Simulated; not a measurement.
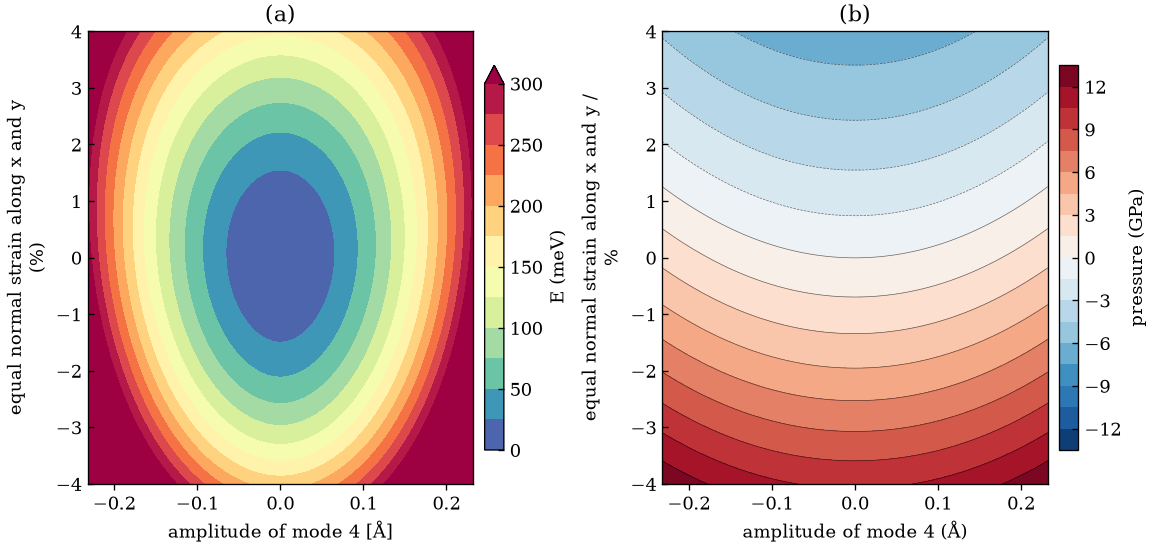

SnO (P4/nmm, No. 129; 4 atoms in the cell). The energy is mapped over a normal mode and a strain (zone-centre modes of the 4-atom cell of this scan) (x along [1 0 0], y along [0 1 0], z along [0 0 1] of the conventional cell). First axis: amplitude of mode 4 (113 cm⁻¹), largest displacement in the unstrained cell. Second axis: equal normal strain along x and y. Nothing is relaxed (the pattern is fixed in fractional coordinates). The scan uses a 5 × 5 grid; 15 points were computed and 10 follow by symmetry. Points are written as (first, second). All energies are given in meV per cell relative to the lowest grid point. The lowest point has no gap; 9 points of the grid have one on the k-mesh. Theory: DFT PBEsol, scalar-relativistic, plane waves, PAW. Settings: cutoff 520 eV, k-mesh 10×10×8 in the order of the run's cell vectors, gaussian smearing 0.15 eV, no spin polarisation.

Panel (a) is the energy; panel (b) is the computed pressure, in GPa.

The picture shows filled contours, one colour for all values above the top of the scale. Between grid points the surface is interpolated.

> How does the pressure vary over the map, and what is it at the lowest grid point?

It runs from −6.8 GPa at (0.000 Å, 4 %) to 13.3 GPa at (−0.232 Å, −4 %). At the lowest grid point, (0.000 Å, 0 %), it is 0.0 GPa.

PAW datasets: the set soft_1.

Time and hardware: the run behind this (4 atoms in its input) took 14 min of wall time on one thread of Arm Neoverse N1. Launch command: `dft run input.yaml --threads 1 --pin off --max-ram 2048MiB --backend cpu --events-out ev --progress --plain --runs-dir out`. The host was shared with other jobs. The program was a development build.
